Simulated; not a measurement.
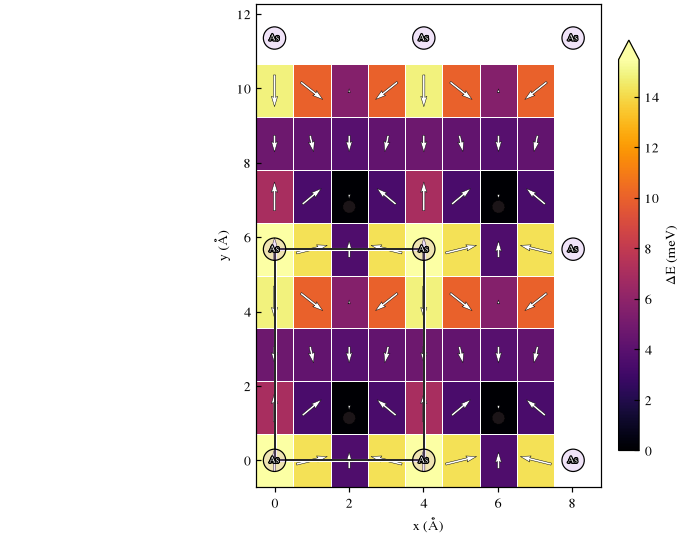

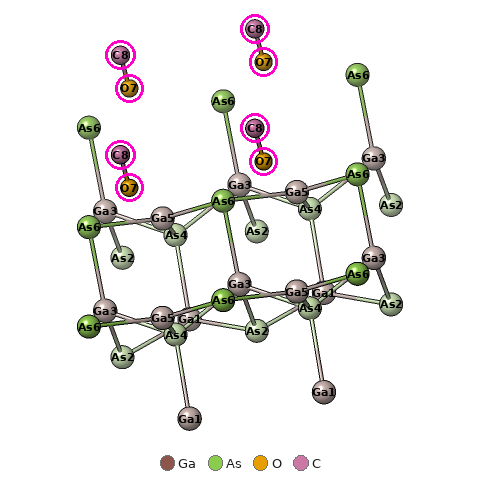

Energy landscape of CO on a GaAs(110) slab cut from the F-43m phase, its upper half relaxed before the scan (6 atoms of substrate and one adsorbate in a 1 × 1 cell). CO (O end down) is moved over the surface cell at a fixed height above a rigid substrate; the origin of the map has the adsorbate above As6; the height is held at 3.50 Å. Places are given modulo a cell vector. The map is drawn in real space over the plane of the surface. Grid: 4 × 4 points; 12 points were computed and 4 follow by symmetry. All energies are given in meV relative to the lowest grid point. With one adsorbate in each 1 × 1 cell, its nearest image is 4.0 Å away, so neighbouring adsorbates interact. At a fixed height the lowest place need not be the adsorption site. Method: DFT PBE+D3(BJ), scalar-relativistic, plane waves, PAW. Settings: cutoff 420 eV, k-mesh 7×5×1, gaussian smearing 0.05 eV, no spin polarisation.

The picture shows one coloured cell a grid point, arrows along the force (downhill), their lengths compressed, labelled circles for the atoms of the top layer and small ones for the second layer, the outline of one cell of the 2 × 2 shown, one colour for all values above the top of the scale. The second picture is the structure at the lowest point; rings mark the moved atoms.

> Summarise what can be read from the map.

The lowest grid point is at (2/4, 1/4) of the cell vectors. The highest grid point, the top site over a surface As atom, (0/4, 0/4) of the cell vectors, lies 26.4 meV above the lowest.

Grid values (meV):

```tsv
second ↓, first →	0/4	1/4	2/4	3/4
3/4	14.8	10.0	5.6	10.0
2/4	4.7	4.3	3.9	4.3
1/4	7.0	3.4	0.0	3.4
0/4	26.4	14.2	3.6	14.2
```

The input of one point:

```yaml
crystal:
  lattice:
    - [4.0137031122, 0.0, 0.0]
    - [0.0, 5.6762333766, 0.0]
    - [0.0, 0.0, 23.3352699183]
  atoms:
    - { symbol: Ga, position: [0.5, 0.5, 0.1714143446] }
    - { symbol: As, position: [0.0, 0.25, 0.1714143446] }
    - { symbol: Ga, position: [0.0, 0.065383528, 0.268003505] }
    - { symbol: As, position: [0.5, 0.8102208721, 0.2504948971] }
    - { symbol: Ga, position: [0.5, 0.4894639658, 0.322854636] }
    - { symbol: As, position: [0.0, 0.2887573246, 0.3593388869] }
    - { symbol: O, position: [0.5, 0.5387573246, 0.5093264385] }
    - { symbol: C, position: [0.5, 0.5387573246, 0.5586080626] }
basis:
  ecutwfc: 420
kpoints:
  mp_grid: { grid: [7, 5, 1] }
hamiltonian:
  xc: pbe
  pseudopotentials: { kind: paw, paw: { folder: soft_1 } }
  dispersion: d3bj
scf:
  occupations: { method: gaussian, width: 0.05 }
output:
  forces: true
  eigenvalues: true
efield:
  axis: 3
  dipole_correction: true
  ramp_width: 0.04
```

Time for the 12 points that were run: 6.8 min on 2 threads of Arm Neoverse V2, on a shared host.
